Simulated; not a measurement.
Molecular dynamics of C₄H₉AlClN (part 1 of 2)

System: C₄H₉AlClN.
Method: RKS BLYP-d4/def2-SVP.

The geometry comes from this level: PBE0-D4/def2-TZVP. Figures and captions count atoms from 1; the log counts them from 0 in places.

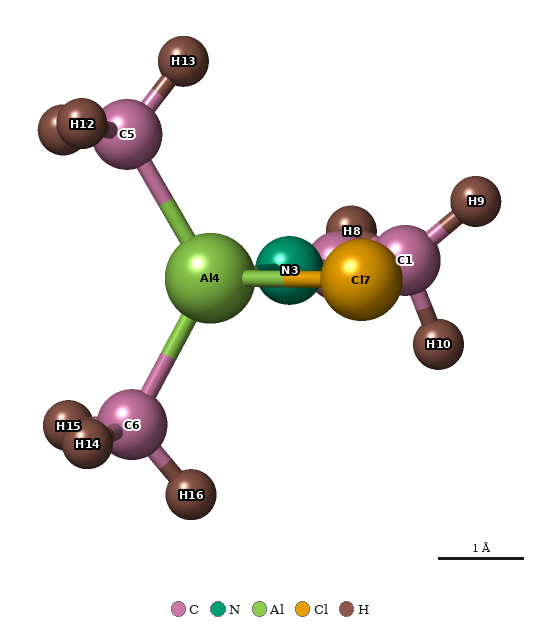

Figure 1. The input geometry (ball-and-stick view, seen at a tilt; atoms are numbered from 1 in the order of the input). Sticks mark near contacts. Bond lengths as drawn: Al–C 1.96 Å, Al–Cl 2.16 Å, Al–N 2.03 Å, C–C 1.44 Å, C–H 1.09 to 1.10 Å and C–N 1.14 Å.

## Input
```yaml
crystal:
  periodic: [false, false, false]
  atoms:
    - {symbol: C, position_ang: [2.264025, -0.152993, 2.465913]}
    - {symbol: C, position_ang: [1.328672, -0.000804, 1.379898]}
    - {symbol: N, position_ang: [0.591548, 0.128381, 0.516251]}
    - {symbol: Al, position_ang: [-0.649451, 0.489890, -1.054126]}
    - {symbol: C, position_ang: [-0.224320, -1.006341, -2.244414]}
    - {symbol: C, position_ang: [-2.385242, 0.637373, -0.158877]}
    - {symbol: Cl, position_ang: [0.217877, 2.375818, -1.642447]}
    - {symbol: H, position_ang: [2.291185, -1.195598, 2.786372]}
    - {symbol: H, position_ang: [3.258545, 0.149490, 2.133643]}
    - {symbol: H, position_ang: [1.957379, 0.475426, 3.303645]}
    - {symbol: H, position_ang: [-0.475793, -1.973609, -1.796227]}
    - {symbol: H, position_ang: [-0.789964, -0.931260, -3.178885]}
    - {symbol: H, position_ang: [0.835456, -1.027854, -2.515661]}
    - {symbol: H, position_ang: [-3.173342, 0.881814, -0.878582]}
    - {symbol: H, position_ang: [-2.677754, -0.298827, 0.328671]}
    - {symbol: H, position_ang: [-2.391719, 1.426395, 0.599128]}
basis:
  gaussian: {orbitals: def2-SVP}
hamiltonian: {xc: {name: BLYP}, dispersion: d4}
md: {timestep: 0.5 fs, n_steps: 30, ensemble: nve, temperature: 300, initial_velocities: maxwell_boltzmann, seed: 355}
```

Run on 4 threads of Arm Neoverse V1, 23 GiB of memory available, shared host.

Launched with:
```bash
dft run in.yaml --threads 4 --pin off --events-out ev --progress --plain --max-ram 11315MiB
```

## The program's output
```
Functional definition: BLYP
  name "BLYP"
  cite "Becke, Phys. Rev. A 38, 3098 (1988) doi:10.1103/PhysRevA.38.3098"
  cite "Lee, Yang & Parr, Phys. Rev. B 37, 785 (1988) doi:10.1103/PhysRevB.37.785"
  parameter beta = 0.0042
  parameter a = 0.04918
  parameter b = 0.132
  parameter c = 0.2533
  parameter d = 0.349
  exchange = b88_x(beta = beta)
  correlation = lyp_c(a = a, b = b, c = c, d = d)
1714 factors; their error is unknown
mean field evaluation 1: about -24870.4184 eV, gradient 9.8e1 eV
mean field evaluation 2: about -24826.7992 eV, gradient 1.5e2 eV
mean field evaluation 4: about -24892.6221 eV, gradient 2.2e1 eV
mean field evaluation 8: about -24893.6788 eV, gradient 1.1e-1 eV
mean field evaluation 16: about -24893.6031 eV, gradient 1.5e-3 eV
mean field -24893.60310795 eV, -914.8230407269 hartree, gradient 5.4e-5 eV, S^2 0.000000; 0 other end points of the search recorded, 0 dependent functions left out
the calculation of the forces begins
reference -24893.60354135 eV, -914.8230566543 hartree; 35, 35 occupied and 116, 116 virtual orbitals, 1714 factors
md step     0: t =     0.00 fs  T =   300.0 K  F+E_penalty+E_count = -24894.34998401 eV  E_kin = 0.542892 eV  conserved = -24893.80709202 eV  (30 SCF iters)
these checks for a lower state are left out or cut short: starts, cluster_reference, orbital_swaps, neighbouring_geometries, increment
1714 factors; their error is unknown
mean field -24893.60659659 eV, -914.8231689321 hartree, gradient 1.5e-5 eV, S^2 0.000000; 0 other end points of the search recorded, 0 dependent functions left out
the calculation of the forces begins
reference -24893.60703012 eV, -914.8231848642 hartree; 35, 35 occupied and 116, 116 virtual orbitals, 1714 factors
md step     1: t =     0.50 fs  T =   301.9 K  F+E_penalty+E_count = -24894.35353202 eV  E_kin = 0.546398 eV  conserved = -24893.80713391 eV  (32 SCF iters, 3 dispersion substeps)
[... from here on the SCF iterations and repeated set-up lines of each step are left out, up to the last step ...]
md step     2: t =     1.00 fs  T =   294.6 K  F+E_penalty+E_count = -24894.33998355 eV  E_kin = 0.533209 eV  conserved = -24893.80677489 eV  (32 SCF iters, 3 dispersion substeps)
md step     3: t =     1.50 fs  T =   281.1 K  F+E_penalty+E_count = -24894.31485838 eV  E_kin = 0.508650 eV  conserved = -24893.80620881 eV  (32 SCF iters, 3 dispersion substeps)
md step     4: t =     2.00 fs  T =   265.8 K  F+E_penalty+E_count = -24894.28679081 eV  E_kin = 0.481060 eV  conserved = -24893.80573048 eV  (32 SCF iters, 3 dispersion substeps)
md step     5: t =     2.50 fs  T =   252.9 K  F+E_penalty+E_count = -24894.26312857 eV  E_kin = 0.457582 eV  conserved = -24893.80554653 eV  (32 SCF iters, 3 dispersion substeps)
md step     6: t =     3.00 fs  T =   243.8 K  F+E_penalty+E_count = -24894.24683187 eV  E_kin = 0.441186 eV  conserved = -24893.80564629 eV  (32 SCF iters, 3 dispersion substeps)
md step     7: t =     3.50 fs  T =   238.0 K  F+E_penalty+E_count = -24894.23652974 eV  E_kin = 0.430677 eV  conserved = -24893.80585252 eV  (32 SCF iters, 3 dispersion substeps)
md step     8: t =     4.00 fs  T =   233.8 K  F+E_penalty+E_count = -24894.22904241 eV  E_kin = 0.423052 eV  conserved = -24893.80599033 eV  (32 SCF iters, 3 dispersion substeps)
md step     9: t =     4.50 fs  T =   229.9 K  F+E_penalty+E_count = -24894.22198690 eV  E_kin = 0.415982 eV  conserved = -24893.80600499 eV  (32 SCF iters, 3 dispersion substeps)
md step    10: t =     5.00 fs  T =   225.9 K  F+E_penalty+E_count = -24894.21471670 eV  E_kin = 0.408763 eV  conserved = -24893.80595372 eV  (32 SCF iters, 3 dispersion substeps)
md step    11: t =     5.50 fs  T =   222.0 K  F+E_penalty+E_count = -24894.20761479 eV  E_kin = 0.401690 eV  conserved = -24893.80592458 eV  (32 SCF iters, 3 dispersion substeps)
md step    12: t =     6.00 fs  T =   218.2 K  F+E_penalty+E_count = -24894.20087390 eV  E_kin = 0.394912 eV  conserved = -24893.80596166 eV  (32 SCF iters, 3 dispersion substeps)
md step    13: t =     6.50 fs  T =   214.3 K  F+E_penalty+E_count = -24894.19387381 eV  E_kin = 0.387838 eV  conserved = -24893.80603575 eV  (32 SCF iters, 3 dispersion substeps)
md step    14: t =     7.00 fs  T =   209.7 K  F+E_penalty+E_count = -24894.18561442 eV  E_kin = 0.379551 eV  conserved = -24893.80606325 eV  (32 SCF iters, 3 dispersion substeps)
md step    15: t =     7.50 fs  T =   204.4 K  F+E_penalty+E_count = -24894.17592231 eV  E_kin = 0.369958 eV  conserved = -24893.80596382 eV  (32 SCF iters, 3 dispersion substeps)
md step    16: t =     8.00 fs  T =   199.4 K  F+E_penalty+E_count = -24894.16657066 eV  E_kin = 0.360840 eV  conserved = -24893.80573020 eV  (32 SCF iters, 3 dispersion substeps)
md step    17: t =     8.50 fs  T =   196.6 K  F+E_penalty+E_count = -24894.16128326 eV  E_kin = 0.355817 eV  conserved = -24893.80546669 eV  (32 SCF iters, 3 dispersion substeps)
md step    18: t =     9.00 fs  T =   198.2 K  F+E_penalty+E_count = -24894.16410379 eV  E_kin = 0.358754 eV  conserved = -24893.80534933 eV  (31 SCF iters, 3 dispersion substeps)
md step    19: t =     9.50 fs  T =   205.2 K  F+E_penalty+E_count = -24894.17676484 eV  E_kin = 0.371251 eV  conserved = -24893.80551412 eV  (32 SCF iters, 3 dispersion substeps)
md step    20: t =    10.00 fs  T =   215.9 K  F+E_penalty+E_count = -24894.19670828 eV  E_kin = 0.390757 eV  conserved = -24893.80595127 eV  (32 SCF iters, 3 dispersion substeps)
md step    21: t =    10.50 fs  T =   227.0 K  F+E_penalty+E_count = -24894.21727984 eV  E_kin = 0.410786 eV  conserved = -24893.80649389 eV  (32 SCF iters, 3 dispersion substeps)
md step    22: t =    11.00 fs  T =   234.0 K  F+E_penalty+E_count = -24894.23027384 eV  E_kin = 0.423373 eV  conserved = -24893.80690125 eV  (32 SCF iters, 3 dispersion substeps)
md step    23: t =    11.50 fs  T =   233.5 K  F+E_penalty+E_count = -24894.22959432 eV  E_kin = 0.422620 eV  conserved = -24893.80697382 eV  (32 SCF iters, 3 dispersion substeps)
md step    24: t =    12.00 fs  T =   225.3 K  F+E_penalty+E_count = -24894.21427768 eV  E_kin = 0.407630 eV  conserved = -24893.80664813 eV  (32 SCF iters, 3 dispersion substeps)
md step    25: t =    12.50 fs  T =   211.8 K  F+E_penalty+E_count = -24894.18940520 eV  E_kin = 0.383358 eV  conserved = -24893.80604727 eV  (32 SCF iters, 3 dispersion substeps)
md step    26: t =    13.00 fs  T =   198.2 K  F+E_penalty+E_count = -24894.16416881 eV  E_kin = 0.358719 eV  conserved = -24893.80545026 eV  (32 SCF iters, 3 dispersion substeps)
md step    27: t =    13.50 fs  T =   189.3 K  F+E_penalty+E_count = -24894.14765411 eV  E_kin = 0.342509 eV  conserved = -24893.80514545 eV  (32 SCF iters, 3 dispersion substeps)
md step    28: t =    14.00 fs  T =   187.5 K  F+E_penalty+E_count = -24894.14454367 eV  E_kin = 0.339299 eV  conserved = -24893.80524443 eV  (32 SCF iters, 3 dispersion substeps)
md step    29: t =    14.50 fs  T =   192.2 K  F+E_penalty+E_count = -24894.15342318 eV  E_kin = 0.347804 eV  conserved = -24893.80561956 eV  (32 SCF iters, 3 dispersion substeps)
these checks for a lower state are left out or cut short: starts, cluster_reference, orbital_swaps, neighbouring_geometries, increment
1714 factors; their error is unknown
mean field -24893.42504044 eV, -914.8164968666 hartree, gradient 1.7e-5 eV, S^2 0.000000; 0 other end points of the search recorded, 0 dependent functions left out
the calculation of the forces begins
reference -24893.42547917 eV, -914.8165129896 hartree; 35, 35 occupied and 116, 116 virtual orbitals, 1714 factors
1714 factors; their error is unknown
mean field evaluation 256: about -24819.5388 eV, gradient 1.5e2 eV
mean field -24893.42504044 eV, -914.8164968666 hartree, gradient 1.8e-5 eV, S^2 0.000000; 1 other end points of the search recorded, 0 dependent functions left out
the calculation of the forces begins
reference -24893.42547917 eV, -914.8165129896 hartree; 35, 35 occupied and 116, 116 virtual orbitals, 1714 factors
md step    30: t =    15.00 fs  T =   200.3 K  F+E_penalty+E_count = -24894.16857973 eV  E_kin = 0.362551 eV  conserved = -24893.80602839 eV  (31 SCF iters, 3 dispersion substeps)
```

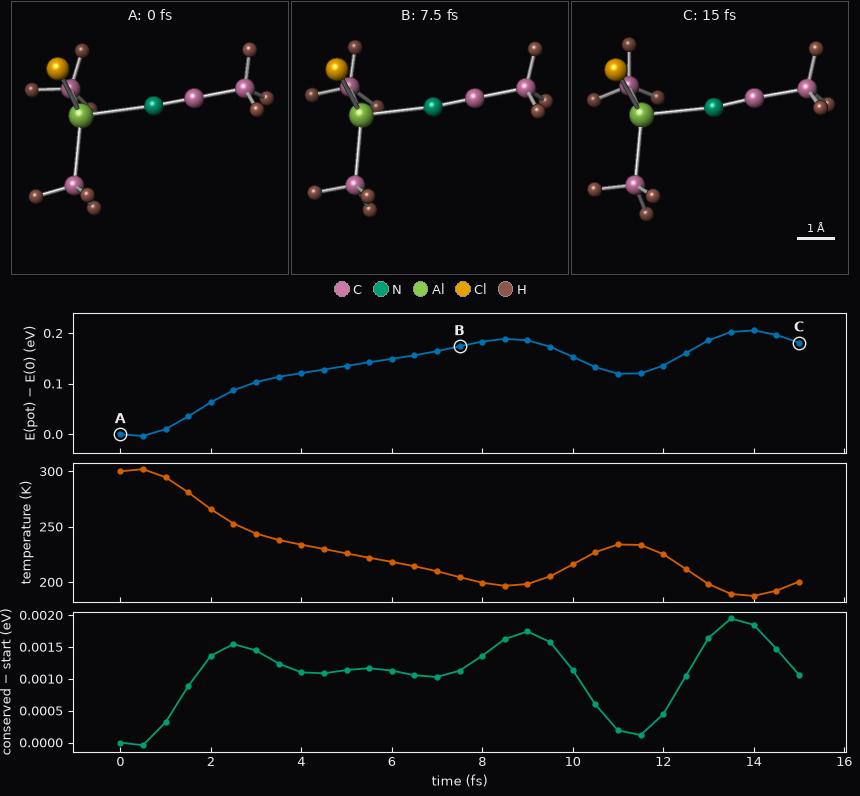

Figure 2. Frames of the molecular dynamics (ball-and-stick, seen at a tilt) above the curves, on which the letters mark them. The trajectory kept here has 31 frames over 15 fs. The temperature starts at 300 K, ranges from 187 to 302 K and averages 207 K over the second half. The potential energy ends 0.181 eV above its first value. The conserved quantity stays within 0.002 eV. After an unweighted best fit of the last frame on the first, the root-mean-square displacement is 0.21 Å, and H11 has moved furthest (0.39 Å).

```
Total energy: -24894.16901846 eV, -914.8438375545 hartree
Atom 0 at     2.286113    -0.201675     2.519487 Å, force    -0.069701     0.187598    -0.077375 eV/Å
Atom 1 at     1.335586    -0.002083     1.389572 Å, force     1.396284    -0.091545     1.753498 eV/Å
Atom 2 at     0.551161     0.147160     0.554275 Å, force    -0.299062     0.049137    -0.835401 eV/Å
Atom 3 at    -0.620055     0.496630    -1.042410 Å, force    -0.397394    -0.666825    -0.022647 eV/Å
Atom 4 at    -0.176024    -0.964457    -2.305422 Å, force     0.119786     0.590043    -0.761900 eV/Å
Atom 5 at    -2.359631     0.681174    -0.128734 Å, force    -0.968932    -1.121645     0.291275 eV/Å
Atom 6 at     0.171950     2.349135    -1.680047 Å, force     0.373452     0.934125    -0.183623 eV/Å
Atom 7 at     2.153953    -1.248036     2.889564 Å, force     0.214072     0.243563    -0.119503 eV/Å
Atom 8 at     3.365625    -0.010818     2.234716 Å, force    -0.791222    -0.243976    -0.065442 eV/Å
Atom 9 at     2.056221     0.488188     3.379625 Å, force    -0.093521    -0.241614    -0.532230 eV/Å
Atom 10 at    -0.097124    -1.887717    -1.751588 Å, force     0.036105    -1.079603     0.527162 eV/Å
Atom 11 at    -1.009554    -1.123095    -3.047192 Å, force     0.414324     0.133879     0.204318 eV/Å
Atom 12 at     0.803259    -0.860169    -2.869404 Å, force    -0.707680     0.130202     0.300179 eV/Å
Atom 13 at    -3.011874     1.106117    -0.934784 Å, force    -0.068849     0.123317     0.363823 eV/Å
Atom 14 at    -2.928648    -0.275160     0.235214 Å, force     0.909463     1.141413    -0.481962 eV/Å
Atom 15 at    -2.334540     1.388055     0.740446 Å, force    -0.067125    -0.088067    -0.360174 eV/Å
Dipole moment:     0.912230    -0.581414     1.396154 e Å
```

## Trajectory as extended XYZ (Å, eV, eV/Å), 13 of the 31 frames kept, from step=0 to step=30
```
16
Properties=species:S:1:pos:R:3:forces:R:3 step=0 time_fs=0.0 energy=-24894.34998 temperature=300.0
C     2.2640   -0.1530    2.4659   -0.0606   0.0146  -0.0735
C     1.3287   -0.0008    1.3799    1.3705  -0.2716   1.6304
N     0.5915    0.1284    0.5163   -1.7179   0.2937  -2.0075
Al   -0.6495    0.4899   -1.0541   -0.0363  -0.0058  -0.0320
C    -0.2243   -1.0063   -2.2444   -0.0633   0.2344   0.2605
C    -2.3852    0.6374   -0.1589    0.3295  -0.0644  -0.1187
Cl    0.2179    2.3758   -1.6424    0.1428   0.3069  -0.0944
H     2.2912   -1.1956    2.7864    0.0552  -0.5299   0.2080
H     3.2585    0.1495    2.1336    0.5413   0.1450  -0.1178
H     1.9574    0.4754    3.3036   -0.1122   0.3084   0.4704
H    -0.4758   -1.9736   -1.7962   -0.1184  -0.4961   0.2036
H    -0.7900   -0.9313   -3.1789   -0.2865   0.0386  -0.4618
H     0.8355   -1.0279   -2.5157    0.5259  -0.0212  -0.1380
H    -3.1733    0.8818   -0.8786   -0.3898   0.1174  -0.3619
H    -2.6778   -0.2988    0.3287   -0.1682  -0.4581   0.2514
H    -2.3917    1.4264    0.5991   -0.0120   0.3880   0.3812
16
Properties=species:S:1:pos:R:3:forces:R:3 step=2 time_fs=1.0 energy=-24894.33998 temperature=294.6
C     2.2660   -0.1529    2.4682    0.1611  -0.0506   0.0175
C     1.3305   -0.0026    1.3839    0.7865  -0.0941   0.8196
N     0.5866    0.1304    0.5169   -1.0655   0.1644  -1.2536
Al   -0.6471    0.4910   -1.0531   -0.0355  -0.0527  -0.0699
C    -0.2214   -1.0050   -2.2477    0.4430   1.2849  -0.5402
C    -2.3809    0.6407   -0.1570   -0.0066  -0.7744   0.2317
Cl    0.2143    2.3728   -1.6447    0.1670   0.3783  -0.1060
H     2.2784   -1.2013    2.7820    0.0385  -0.4386   0.2284
H     3.2820    0.1211    2.1395    0.1493   0.1486  -0.0025
H     1.9451    0.4721    3.3109    0.0379   0.2197   0.3154
H    -0.4511   -1.9375   -1.7912   -0.3300  -1.5550   0.6771
H    -0.8103   -0.9430   -3.1788   -0.1454   0.0275  -0.2164
H     0.8463   -1.0130   -2.5467    0.0593  -0.0163  -0.0028
H    -3.1596    0.9100   -0.8798   -0.3865   0.0324  -0.3742
H    -2.7006   -0.3243    0.3311    0.0905   0.4246  -0.1657
H    -2.3972    1.4342    0.5973    0.0363   0.3012   0.4417
```

Cost: the run behind this (16 atoms in its input) needed 68 s of wall time on 4 threads of Arm Neoverse V1. The machine was shared, so the time is rough. The program was a development build.
